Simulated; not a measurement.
# Mg₂Ge: thermal expansion from first principles

Mg₂Ge, cubic, space group Fm3̄m (No. 225); a = 6.485 Å. Computed with RPBE phonons in the quasi-harmonic approximation.

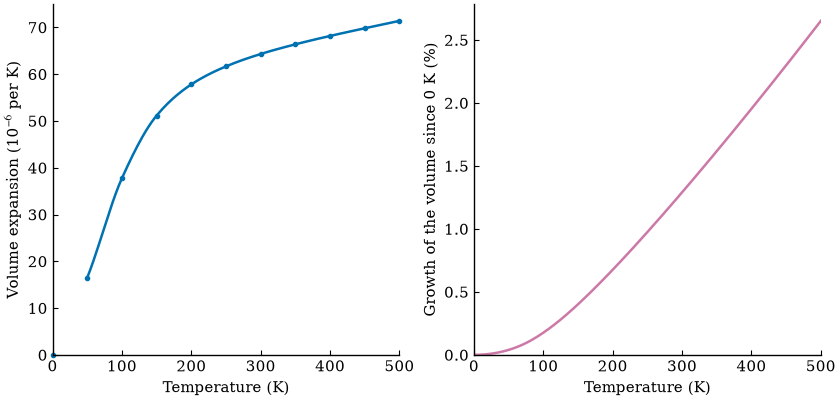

At 300 K the volume grows by 64.3 × 10⁻⁶ per kelvin, which is 21.4 × 10⁻⁶ for a length. From 0 to 500 K the volume grows by 2.65 % in all. The quasi-harmonic approximation behind this lets the phonons depend on the volume and on nothing else, which fails near melting.

Wall times in the study that this comes from, which may hold more runs than are used here (unnamed code, RPBE, Mg2Ge, 3 atoms), all on 4 threads of Arm Neoverse V2, shared host:

| run | k-mesh | cutoff | q-mesh | wall time |
| --- | --- | --- | --- | --- |
| SCF | 6×6×6 | 420 eV | – | 3.4 s |
| cell relaxation | 10×10×10 | 420 eV | – | 3.5 s |
| cell relaxation | 12×12×12 | 420 eV | – | 3.7 s |
| DFPT phonons and thermal expansion | 12×12×12 | 487.2 eV | 1×1×1 | 3.5 min |
